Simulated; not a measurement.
# TlMo4F: what a guessed cell relaxes into, part 3 of 4

Aim: relax a trial structure of TlMo4F and see where it ends.

DFT PBE, scalar-relativistic, plane waves, PAW. The steps go on from the part before.

### Step 4. Full relaxation

The end of the coarse run is made exact in the group found at a tolerance of 0.06 Å and reduced to its primitive cell. The moments had died out, so spin is switched off.

The input, input.yaml:

```yaml
crystal:
  lattice:
    - [0.0, 3.7649307186, 3.7649307186]
    - [3.7649307186, 0.0, 3.7649307186]
    - [3.7649307186, 3.7649307186, 0.0]
  atoms:
    - { symbol: Tl, position: [0.25, 0.25, 0.25] }
    - { symbol: Mo, position: [0.3965332935, 0.8678222355, 0.8678222355] }
    - { symbol: Mo, position: [0.8678222355, 0.8678222355, 0.8678222355] }
    - { symbol: Mo, position: [0.8678222355, 0.3965332935, 0.8678222355] }
    - { symbol: Mo, position: [0.8678222355, 0.8678222355, 0.3965332935] }
    - { symbol: F, position: [0.5, 0.5, 0.5] }
basis:
  ecutwfc: 420
kpoints:
  mp_grid: { grid: [10, 10, 10] }
hamiltonian:
  xc: pbe
scf:
  occupations: { method: gaussian, width: 0.1 }
output:
  forces: true
  stress: true
  eigenvalues: true
  write_density: true
  write_potential: true
  elf: true
  volumetric_format: npy
relax:
  adjacent_minimum: "off"
  f_tol: 0.01
  max_steps: 80
  cell: { stress_tol: 0.05 }
```

Launch:

```console
$ dft run input.yaml --threads 1 --pin off --max-ram 2560MiB --backend cpu --events-out ev --progress --plain --runs-dir out
```

What it wrote:

```text
Warning: RAYON_NUM_THREADS=1 ignored (pool sized by the plan → 1); use --threads N
Engine: dft, aarch64-unknown-linux-gnu
Pseudopotentials: kind: paw
Pseudopotential: Tl, paw, valence charge 13, recommended cutoff 420 eV (normal), Tl.paw
Pseudopotential: Mo, paw, valence charge 14, recommended cutoff 420 eV (normal), Mo.paw
Pseudopotential: F, paw, valence charge 7, recommended cutoff 420 eV (normal), F.paw
Functional definition: PBE
  parameter kappa = 0.804
  parameter beta = 0.06672455060314922
  exchange = pbe_x(kappa = kappa, mu = beta*pi^2/3)
  correlation = pbe_c(beta = beta)
Crystal: 6 atoms, lattice volume = 106.734 Å³
Basis set: ecut = 420 eV, 2085 PW (Γ), exchange–correlation on 72×72×72 points (8 copies of the dense FFT grid, shifted against one another)
Bands: 46, of which v1, the nominal top of the filled ones, is band 38 counted from 1 (37 counted from 0)
Symmetry: 24 space group operations
Space group: F-43m (ITA 216), of the structure as read, at distance tolerance 4.7e-5 Å
k-points: 47 of 1000 (time reversal used)
Non-local potential: Tl, projectors of the file, l = 0: 2, l = 1: 2, l = 2: 2, l = 3: 1
Non-local potential: Mo, projectors of the file, l = 0: 3, l = 1: 2, l = 2: 2, l = 3: 1
Non-local potential: F, projectors of the file, l = 0: 2, l = 1: 2, l = 2: 1
PAW form: soft (Blöchl's): semilocal exchange-correlation on the pseudo side does not see the compensation charge
PAW one-centre angular grid: Tl, 590 points (default); XC on 64 Gauss nodes
PAW one-centre angular grid: Mo, 590 points (default); XC on 64 Gauss nodes
PAW one-centre angular grid: F, 110 points (default); XC on 64 Gauss nodes
Initial density: superposition of atomic densities (neutral atoms: chi_scale 0, normalization atom), corrected by the library's trained network
Initial wavefunctions: pseudopotential atomic-orbital guess
Functional: x = pbe(κ = 0.804, μ = 0.2195149727645171), c = pbe(β = 0.06672455060314922)
SCF iter   1: F=—  HF=-32070.045808 eV  |F-HF|=—  |Δ(HF+E_count)|=         —  Δρ=1.78e-2  dr2=5.18e-1  ethr=1.77e-3  ⟨swp⟩=6.0  Hψ=7699  notcnv=0
preconditioner: auto → Kerker (q_TF=auto, 2.578 Å⁻¹)  [metal: Δε(μ)=0.027 eV  Ē_g=6.858 eV  σ=0.100 eV  W_gap=0.15  n_scr=26 (ndim 8)  ℏωp=23.8 eV  f_vac=0.000  D(μ)=4.72/eV (n_scr^D=50)]
SCF iter   2: F=—  HF=-32069.992603 eV  |F-HF|=—  |Δ(HF+E_count)|=   5.32e-2  Δρ=7.89e-3  dr2=1.54e-1  ethr=6.81e-4  ⟨swp⟩=1.4  Hψ=2578  notcnv=0  defer=3
SCF iter   3: F=—  HF=-32069.964013 eV  |F-HF|=—  |Δ(HF+E_count)|=   2.86e-2  Δρ=2.29e-3  dr2=1.55e-2  ethr=2.03e-4  ⟨swp⟩=2.0  Hψ=2252  notcnv=0  defer=4
SCF iter   4: F=—  HF=-32069.961136 eV  |F-HF|=—  |Δ(HF+E_count)|=   2.88e-3  Δρ=6.91e-4  dr2=1.08e-3  ethr=2.04e-5  ⟨swp⟩=1.6  Hψ=2488  notcnv=0  defer=18
SCF iter   5: F=—  HF=-32069.960966 eV  |F-HF|=—  |Δ(HF+E_count)|=   1.69e-4  Δρ=1.73e-4  dr2=4.99e-5  ethr=1.43e-6  ⟨swp⟩=2.0  Hψ=3342  notcnv=0  defer=41
SCF iter   6: F=—  HF=-32069.960979 eV  |F-HF|=—  |Δ(HF+E_count)|=   1.28e-5  Δρ=4.63e-5  dr2=3.93e-6  ethr=6.56e-8  ⟨swp⟩=2.0  Hψ=2802  notcnv=0  defer=42
SCF iter   7: F=—  HF=-32069.960979 eV  |F-HF|=—  |Δ(HF+E_count)|=   4.28e-7  Δρ=8.72e-6  dr2=1.69e-7  ethr=5.17e-9  ⟨swp⟩=2.0  Hψ=3122  notcnv=0  defer=42
SCF iter   8: F=-32069.960979 eV  HF=-32069.960979 eV  |F-HF|=1.36e-9  |Δ(HF+E_count)|=   2.79e-8  Δρ=2.83e-6  dr2=8.21e-9  ethr=1.32e-10  ⟨swp⟩=12.3  Hψ=13682  notcnv=0
SCF 1 converged in 8 iterations: F = -32069.960979 eV  dr2 = 8.21e-9
relax step   1: F+E_penalty+E_count = -32069.96097878 eV  Δ(F+E_penalty+E_count) = +0.000e0 eV  max|allowed force component| = 2.219e-2 eV/Å  Δτ_max = 0.0000 Å  P = -0.276 GPa  Ω = 106.734 Å³  (8 SCF iters, dr2 threshold 1.00e-7 eV, accepted)
Crystal: 6 atoms, lattice volume = 106.330 Å³
Initial density: handed on by an earlier stage of this run
Initial wavefunctions: those handed on with the density
iter 1 solved again at ethr=2.04e-6 eV; its pass at ethr=3.10e-3 eV (dr2=1.55e-3 eV) is discarded
SCF iter   1: F=—  HF=-32069.961654 eV  |F-HF|=—  |Δ(HF+E_count)|=         —  Δρ=9.71e-4  dr2=1.54e-3  ethr=2.04e-6  ⟨swp⟩=2.0  Hψ=9303  notcnv=0
preconditioner: auto → Kerker (q_TF=auto, 2.580 Å⁻¹)  [metal: Δε(μ)=0.020 eV  Ē_g=6.992 eV  σ=0.100 eV  W_gap=0.11  n_scr=26 (ndim 8)  ℏωp=23.9 eV  f_vac=0.000  D(μ)=4.59/eV (n_scr^D=50)]
SCF iter   2: F=—  HF=-32069.961484 eV  |F-HF|=—  |Δ(HF+E_count)|=   1.70e-4  Δρ=3.74e-4  dr2=4.02e-4  ethr=2.02e-6  ⟨swp⟩=1.2  Hψ=2173  notcnv=0
SCF iter   3: F=—  HF=-32069.961405 eV  |F-HF|=—  |Δ(HF+E_count)|=   7.92e-5  Δρ=1.29e-4  dr2=6.12e-5  ethr=5.29e-7  ⟨swp⟩=1.1  Hψ=2169  notcnv=0
SCF iter   4: F=—  HF=-32069.961405 eV  |F-HF|=—  |Δ(HF+E_count)|=   3.13e-8  Δρ=5.65e-5  dr2=3.23e-6  ethr=8.05e-8  ⟨swp⟩=2.0  Hψ=2656  notcnv=0
iter 5 did not close the SCF: its close was put off for the readings that it lacked (scf_convergence_deferred on its scf_iter line)
SCF iter   5: F=-32069.961405 eV  HF=-32069.961405 eV  |F-HF|=2.65e-9  |Δ(HF+E_count)|=   3.91e-7  Δρ=1.02e-5  dr2=1.16e-7  ethr=4.25e-9  ⟨swp⟩=2.0  Hψ=3183  notcnv=0
SCF iter   6: F=-32069.961405 eV  HF=-32069.961405 eV  |F-HF|=1.82e-11  |Δ(HF+E_count)|=   3.38e-8  Δρ=2.42e-6  dr2=4.19e-9  ethr=1.53e-10  ⟨swp⟩=5.9  Hψ=12849  notcnv=0
SCF 2 converged in 6 iterations: F = -32069.961405 eV  dr2 = 4.19e-9
relax step   2: F+E_penalty+E_count = -32069.96140462 eV  Δ(F+E_penalty+E_count) = -4.258e-4 eV  max|allowed force component| = 7.124e-4 eV/Å  Δτ_max = 0.0002 Å  P = +0.281 GPa  Ω = 106.330 Å³  energy of the carried Pulay correction = +4.133e-4 eV  (6 SCF iters, dr2 threshold 1.90e-7 eV, accepted)
Crystal: 6 atoms, lattice volume = 106.548 Å³
iter 1 solved again at ethr=5.70e-7 eV; its pass at ethr=3.10e-3 eV (dr2=4.33e-4 eV) is discarded
SCF iter   1: F=—  HF=-32069.961450 eV  |F-HF|=—  |Δ(HF+E_count)|=         —  Δρ=5.11e-4  dr2=4.30e-4  ethr=5.70e-7  ⟨swp⟩=2.0  Hψ=9309  notcnv=0
preconditioner: auto → Kerker (q_TF=auto, 2.579 Å⁻¹)  [metal: Δε(μ)=0.028 eV  Ē_g=6.994 eV  σ=0.100 eV  W_gap=0.16  n_scr=26 (ndim 8)  ℏωp=23.9 eV  f_vac=0.000  D(μ)=4.60/eV (n_scr^D=50)]
SCF iter   2: F=—  HF=-32069.961404 eV  |F-HF|=—  |Δ(HF+E_count)|=   4.53e-5  Δρ=1.97e-4  dr2=1.13e-4  ethr=5.65e-7  ⟨swp⟩=1.3  Hψ=2180  notcnv=0
SCF iter   3: F=—  HF=-32069.961384 eV  |F-HF|=—  |Δ(HF+E_count)|=   1.99e-5  Δρ=6.61e-5  dr2=1.68e-5  ethr=1.49e-7  ⟨swp⟩=1.1  Hψ=2166  notcnv=0
SCF iter   4: F=—  HF=-32069.961380 eV  |F-HF|=—  |Δ(HF+E_count)|=   4.39e-6  Δρ=2.82e-5  dr2=7.98e-7  ethr=2.21e-8  ⟨swp⟩=2.0  Hψ=2630  notcnv=0
iter 5 did not close the SCF: its close was put off for the readings that it lacked (scf_convergence_deferred on its scf_iter line)
SCF iter   5: F=-32069.961380 eV  HF=-32069.961380 eV  |F-HF|=2.37e-9  |Δ(HF+E_count)|=   7.57e-8  Δρ=5.20e-6  dr2=2.97e-8  ethr=1.05e-9  ⟨swp⟩=2.0  Hψ=3170  notcnv=0
SCF iter   6: F=-32069.961380 eV  HF=-32069.961380 eV  |F-HF|=1.82e-11  |Δ(HF+E_count)|=   7.31e-9  Δρ=1.21e-6  dr2=1.08e-9  ethr=3.90e-11  ⟨swp⟩=5.1  Hψ=11856  notcnv=0
SCF 3 converged in 6 iterations: F = -32069.961380 eV  dr2 = 1.08e-9
relax step   3: F+E_penalty+E_count = -32069.96137998 eV  Δ(F+E_penalty+E_count) = +2.464e-5 eV  max|allowed force component| = 4.971e-3 eV/Å  Δτ_max = 0.0004 Å  P = +0.002 GPa  Ω = 106.548 Å³  energy of the carried Pulay correction = +1.898e-4 eV  (6 SCF iters, dr2 threshold 1.97e-7 eV, accepted)
Initial wavefunctions: pseudopotential atomic-orbital guess (no wavefunctions were taken with the density)
iter 1 solved again at ethr=5.93e-8 eV; its pass at ethr=3.10e-3 eV (dr2=4.51e-5 eV) is discarded
SCF iter   1: F=—  HF=-32069.961201 eV  |F-HF|=—  |Δ(HF+E_count)|=         —  Δρ=8.23e-6  dr2=1.06e-8  ethr=5.93e-8  ⟨swp⟩=3.9  Hψ=14062  notcnv=0
preconditioner: auto → Kerker (q_TF=auto, 2.579 Å⁻¹)  [metal: Δε(μ)=0.025 eV  Ē_g=6.990 eV  σ=0.100 eV  W_gap=0.14  n_scr=26 (ndim 8)  ℏωp=23.9 eV  f_vac=0.000  D(μ)=4.60/eV (n_scr^D=50)]
SCF iter   2: F=—  HF=-32069.961206 eV  |F-HF|=—  |Δ(HF+E_count)|=   5.24e-6  Δρ=4.11e-6  dr2=2.89e-9  ethr=1.39e-11  ⟨swp⟩=3.1  Hψ=4533  notcnv=0
SCF iter   3: F=—  HF=-32069.961206 eV  |F-HF|=—  |Δ(HF+E_count)|=   2.56e-9  Δρ=6.60e-7  dr2=2.20e-10  ethr=3.80e-12  ⟨swp⟩=2.0  Hψ=3015  notcnv=0
iter 4 did not close the SCF: its close was put off for the readings that it lacked (scf_convergence_deferred on its scf_iter line)
SCF iter   4: F=-32069.961206 eV  HF=-32069.961206 eV  |F-HF|=1.09e-11  |Δ(HF+E_count)|=  5.82e-11  Δρ=1.09e-7  dr2=2.02e-11  ethr=1.00e-12  ⟨swp⟩=1.0  Hψ=2163  notcnv=0
iter 5 did not close the SCF: its close was put off for the readings that it lacked (scf_convergence_deferred on its scf_iter line)
SCF iter   5: F=-32069.961206 eV  HF=-32069.961206 eV  |F-HF|=0.00e0  |Δ(HF+E_count)|=  1.09e-11  Δρ=5.27e-8  dr2=4.66e-12  ethr=1.00e-12  ⟨swp⟩=1.0  Hψ=2162  notcnv=0
iter 6 did not close the SCF: its close was put off for the readings that it lacked (scf_convergence_deferred on its scf_iter line)
SCF iter   6: F=-32069.961206 eV  HF=-32069.961206 eV  |F-HF|=1.09e-11  |Δ(HF+E_count)|=  1.09e-11  Δρ=1.63e-8  dr2=3.51e-13  ethr=1.00e-12  ⟨swp⟩=1.0  Hψ=2162  notcnv=0
iter 7 did not close the SCF: its close was put off for the readings that it lacked (scf_convergence_deferred on its scf_iter line)
SCF iter   7: F=-32069.961206 eV  HF=-32069.961206 eV  |F-HF|=7.28e-12  |Δ(HF+E_count)|=  1.09e-11  Δρ=9.22e-9  dr2=1.08e-13  ethr=1.00e-12  ⟨swp⟩=1.0  Hψ=2162  notcnv=0
SCF iter   8: F=-32069.961206 eV  HF=-32069.961206 eV  |F-HF|=0.00e0  |Δ(HF+E_count)|=  7.28e-12  Δρ=1.39e-9  dr2=3.29e-15  ethr=1.00e-12  ⟨swp⟩=3.0  Hψ=6691  notcnv=0
SCF 4 converged in 8 iterations: F = -32069.961206 eV  dr2 = 3.29e-15
relax step   4: F+E_penalty+E_count = -32069.96120621 eV  Δ(F+E_penalty+E_count) = +1.738e-4 eV  max|allowed force component| = 4.967e-3 eV/Å  Δτ_max = 0.0000 Å  P = -0.001 GPa  Ω = 106.548 Å³  stress off target by 5.62e-4 GPa  SCF on the basis re-selected at this cell (its energy is not comparable with the rows above)  (8 SCF iters)
basis re-selected at this cell: Δ(F+E_penalty+E_count) = +1.738e-4 eV, ΔP = -0.003 GPa vs the last step (what re-selecting the basis moved, of the pressure what is left beyond the Pulay correction that the steps carried, after the strain that the cell walked since its last selection, with what the two solves' SCF thresholds leave and, on support functions, any second-order correction that the steps lacked; it is no measure of the basis error at this ecutwfc). This SCF's stress stands 5.62e-4 GPa from its target on what of the cell is left free (relax.cell.stress_tol is 5.00e-2 GPa) and its largest allowed force component is 4.97e-3 eV/Å (relax.f_tol is 1.00e-2 eV/Å): within both
SCF converged after 8 iterations
Free energy (F): -32069.961206 eV
Harris-Foulkes:  -32069.961206 eV  (|F-HF|=0.00e0)
Internal energy: -32069.938217 eV  (E = F + TS)
E sigma→0 (E₀):  -32069.949712 eV
Entropy (-TS):   -0.022989 eV (-3.831 meV/atom)
Fermi energy:    15.218966 eV
--- Per-component energies (eV) ---
  E_band       = -425.436764
  E_kinetic    = 2309.066187
  E_local      = -5438.976802  (includes V_loc(G=0)·N_el)
  E_nonlocal   = 970.812366
  E_hartree    = 1905.884321
  E_xc         = -1039.027351
  E_vxc        = -1153.694665  (∫ρ·V_xc dr)
  E_paw        = -23176.226552  (= ΣΔE_a)
  E_vpaw       = -924.414703  (= ΣTr[D̂ρ^β])
  E_aug_tail   = 0.002210  (compensation charges beyond the density's cutoff)
  E_ewald      = -7601.472597
  E_smearing   = -0.022989  (= −TS)
  E_closure    = 0.000000  (closes the sum)
  Σ components = -32069.961206   (vs F -32069.961206, Δ=0.00e0)
--- Forces (eV/Å), atoms counted from 1 ---
  atom   1  Tl    -0.00000000     0.00000000     0.00000000
  atom   2  Mo    -0.00496730     0.00496730     0.00496730
  atom   3  Mo    -0.00496730    -0.00496730    -0.00496730
  atom   4  Mo     0.00496730    -0.00496730     0.00496730
  atom   5  Mo     0.00496730     0.00496730    -0.00496730
  atom   6  F     -0.00000000     0.00000000     0.00000000
  max |Σ_I F_I| component: 7.26e-17 eV/Å
--- Stress (GPa, compression-positive) ---
       -0.000562       0.000000       0.000000
        0.000000      -0.000562       0.000000
        0.000000       0.000000      -0.000562
  P = ⅓ Tr σ = -0.0006 GPa (-0.006 kbar)
--- Band table (eV; the first three rows and the last of 47) ---
  k-point 0: bands = ["-45.9908", "-45.6228", "-45.6228", "-45.6228", "-21.2592", "-20.3968", "-20.3968", "-20.3968", "-20.1296", "-20.1296", "-19.3998", "-19.3998", "-19.3998", "-19.0997", "-19.0997", "-19.0997", "-6.9535", "3.8915", "3.8915", "3.9141", "3.9141", "3.9141", "7.3807", "9.2088", "10.3998", "10.3998", "10.3998", "11.4239", "11.4239", "11.4239", "12.4273", "12.4273", "12.9006", "12.9006", "12.9006", "16.6776", "16.7773", "16.7773", "16.7773", "16.8972", "16.8972", "16.8972", "17.1312", "17.1312", "17.9411", "17.9411"]
  k-point 1: bands = ["-45.9865", "-45.6274", "-45.6228", "-45.6228", "-21.2352", "-20.3903", "-20.3857", "-20.3857", "-20.1242", "-20.1242", "-19.4133", "-19.4133", "-19.3997", "-19.1369", "-19.1050", "-19.1050", "-6.9529", "3.8882", "3.8882", "3.9135", "3.9162", "3.9162", "7.4193", "9.2911", "10.4440", "10.4440", "10.5116", "11.3821", "11.4748", "11.4748", "12.4534", "12.4534", "12.7955", "12.9576", "12.9576", "16.3552", "16.5213", "16.5213", "16.7620", "16.8217", "16.8217", "16.8558", "17.0487", "17.0487", "18.1045", "18.1046"]
  k-point 2: bands = ["-45.9747", "-45.6401", "-45.6228", "-45.6228", "-21.1703", "-20.3686", "-20.3571", "-20.3571", "-20.1060", "-20.1060", "-19.4538", "-19.4538", "-19.3997", "-19.2409", "-19.1173", "-19.1173", "-6.9512", "3.8815", "3.8815", "3.9125", "3.9199", "3.9199", "7.5282", "9.5208", "10.5610", "10.5610", "10.8139", "11.2263", "11.6109", "11.6109", "12.5260", "12.5260", "12.6375", "13.1522", "13.1522", "15.7105", "15.8641", "15.8641", "16.5532", "16.6727", "16.6727", "16.7226", "17.0037", "17.0037", "18.1167", "18.1167"]
  k-point 46: bands = ["-45.9149", "-45.7028", "-45.6231", "-45.6231", "-20.8167", "-20.3637", "-20.2259", "-20.1294", "-20.0947", "-19.9872", "-19.6331", "-19.6122", "-19.5277", "-19.5011", "-19.2401", "-19.2322", "-6.9450", "3.8450", "3.8721", "3.9240", "3.9245", "3.9247", "8.1286", "10.5372", "10.5470", "11.1249", "11.5568", "11.7977", "12.3867", "12.5739", "12.9400", "12.9975", "13.1989", "13.5779", "13.6737", "13.7882", "13.9158", "14.8277", "15.0229", "15.3864", "15.4866", "15.7209", "16.0303", "16.6015", "16.6096", "17.5882"]
--- Relaxed structure (3 steps of the walk, 3 accepted, 1 SCFs on fresh bases) ---
  F+E_penalty+E_count = -32069.96120621 eV   max|allowed force component| = 4.967e-3 eV/Å   (the final SCF, on the basis selected at the relaxed cell)
  cell:  # Å, volume = 106.5483 Å³
    - [-3.184607520559744e-33, 3.762750786609658, 3.762750786609658]
    - [3.762750786609658, -7.872349790823686e-33, 3.762750786609658]
    - [3.762750786609658, 3.762750786609658, -8.356410133948766e-33]
  atoms:
    - { symbol: Tl, position: [0.25, 0.25, 0.25] }
    - { symbol: Mo, position: [0.3966618982420903, 0.8677793672526367, 0.8677793672526367] }
    - { symbol: Mo, position: [0.8677793672526367, 0.8677793672526367, 0.8677793672526367] }
    - { symbol: Mo, position: [0.8677793672526367, 0.3966618982420903, 0.8677793672526367] }
    - { symbol: Mo, position: [0.8677793672526367, 0.8677793672526367, 0.3966618982420903] }
    - { symbol: F, position: [0.5, 0.5, 0.5] }
```

Run time: 2.8 min. Hardware: 1 thread of Arm Neoverse N1, shared host; peak memory 0.47 GiB.

Relaxation path:

```csv
step,energy from step 1 (eV/cell),largest force component (eV/Å),pressure (GPa),volume (Å³)
1,0.0000,0.0222,-0.28,106.73
2,-0.0004,0.0007,0.28,106.33
3,-0.0004,0.0050,0.00,106.55
4,-0.0002,0.0050,0.00,106.55
```

Step 1 is the start. Step 4 repeats the geometry before it on a plane-wave basis chosen anew for that cell, so its energy need not be comparable with the rows above.

Lengths and angles in the start's conventional setting:

|  | before | after | change |
| --- | --- | --- | --- |
| a (Å) | 7.530 | 7.526 | -0.1 % |
| b (Å) | 7.530 | 7.526 | -0.1 % |
| c (Å) | 7.530 | 7.526 | -0.1 % |
| volume (Å³/atom) | 17.79 | 17.76 | -0.2 % |
| shortest distance (Å) | 2.509 | 2.507 | -0.1 % |
| space group (0.01 Å) | F-43m | F-43m | same |

Forces and stress were held to the start's 24 operations: a distortion of lower symmetry was not tested.

The maps below are laid out on this run's own conventional cell (a, b, c = 7.526, 7.526, 7.526 Å).

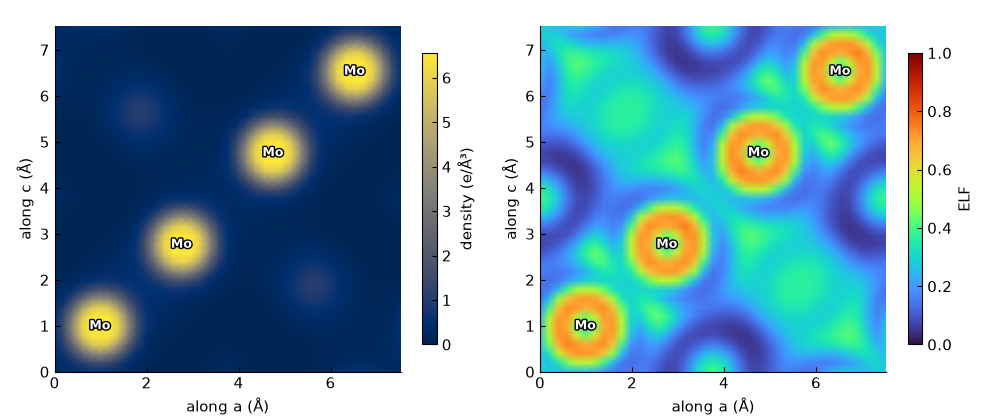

Density (left) and ELF (right) in a lattice plane of the grid's cell (edges 7.53 and 7.53 Å, at 0.132 of the third edge), which holds Mo. Only atoms in the plane are labelled. Both are smooth fields of the valence electrons: close to the nuclei they are not physical.

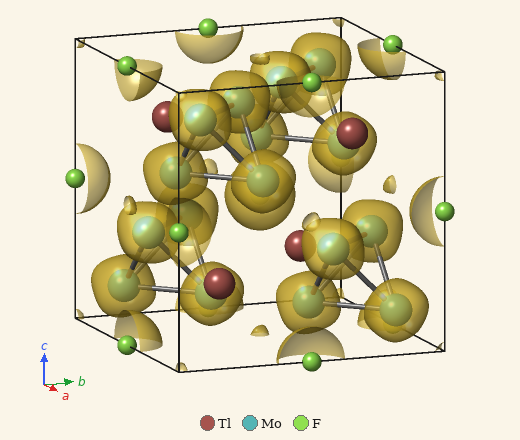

Surface of ELF = 0.49, drawn in one cell.

Maxima of ELF outside the ion cores: 0.81 in the shell around F, 0.6 Å from F; 0.55 between the atoms, 1.7 Å from Mo.

[end of part 3 of 4]
